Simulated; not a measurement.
# A hop: V_O in ZnWO₄

An O vacancy in ZnWO₄ (P2/c), in a supercell of 48 atoms with charge +2. A path for an O atom between two relaxed sites was found by the nudged elastic band method with three images, the highest of which climbs to the saddle (PBEsol). Points are images; the line only guides the eye.

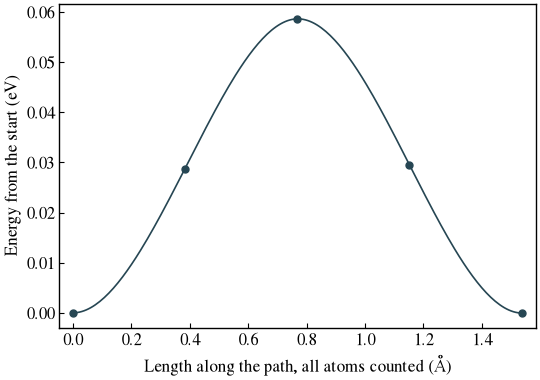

The barrier is 0.06 eV, the same both ways to within 0.01 eV. At the highest image the moving O atom is 1.86 Å from its nearest neighbour, a W atom, against 1.88 Å at the start. With an assumed attempt frequency of 10¹³ per second, that means about 1.0 × 10¹² hops per second at 300 K. Charged cells stand in a uniform background.

Values given without a source come from calculations.

Run time: 7 s on 1 × NVIDIA GB200 (shared by up to 2 runs) with 32 threads of Arm Neoverse V2, shared host (nudged elastic band, PBEsol, Zn8W8O31, 47 atoms, charge +2, k-mesh 1×1×1, cutoff 420 eV).
